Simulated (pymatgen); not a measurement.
# Na₂VNiF₇: X-ray and neutron lines compared

Na₂VNiF₇, orthorhombic, space group Imma (No. 74), with a = 7.335 Å, b = 10.470 Å and c = 7.531 Å (computed by DFT). The two patterns below are simulations from the same structure, for Cu Kα₁ radiation (1.5406 Å) and neutrons of 2.52 Å (without magnetic scattering). The axis d doesn’t depend on the wavelength, so lines of the same planes stand at the same place.

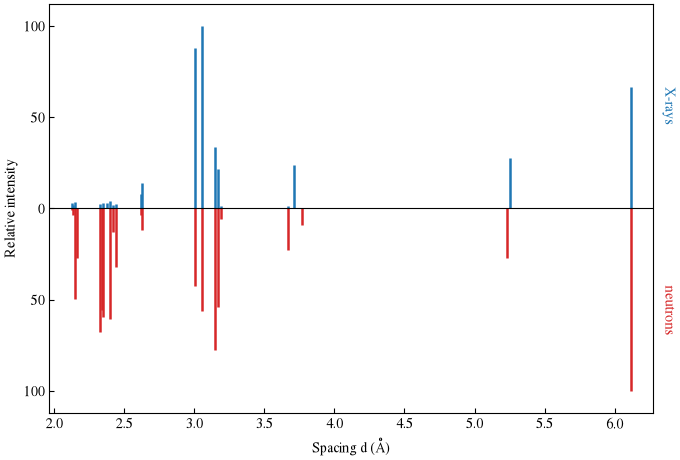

In the range that both cover, (022) (d = 3.057 Å) is the strongest line with X-rays and (011) (d = 6.114 Å) with neutrons. (301) goes from 3 % with X-rays to 68 % with neutrons. (220) goes from 88 % with X-rays to 43 % with neutrons. X-rays scatter from electrons, so Ni with 28 of them outweighs F with 9, and the atoms' scattering falls off towards small d. Neutrons scatter from nuclei, without such a fall-off, and with scattering lengths that have nothing to do with the number of electrons: 10.3 fm for Ni, −0.4 fm for V, 3.6 fm for Na and 5.7 fm for F. The negative sign of V means a phase opposite to that of the other nuclei. The X-ray pattern was computed with the atoms at rest, the neutron pattern with B factors of 0.5 to 0.6 Å². Both patterns are scaled to their strongest line in the range shown; lines under about 1 % are missing. The run says nothing on whether this crystal structure is the stable one.

What the underlying runs cost (pymatgen, Na2VNiF7), all on 1 thread of Arm Neoverse N1, shared host:

| run | wall time |
| --- | --- |
| X-ray powder pattern | 2.6 s |
| neutron powder pattern | 2.3 s |
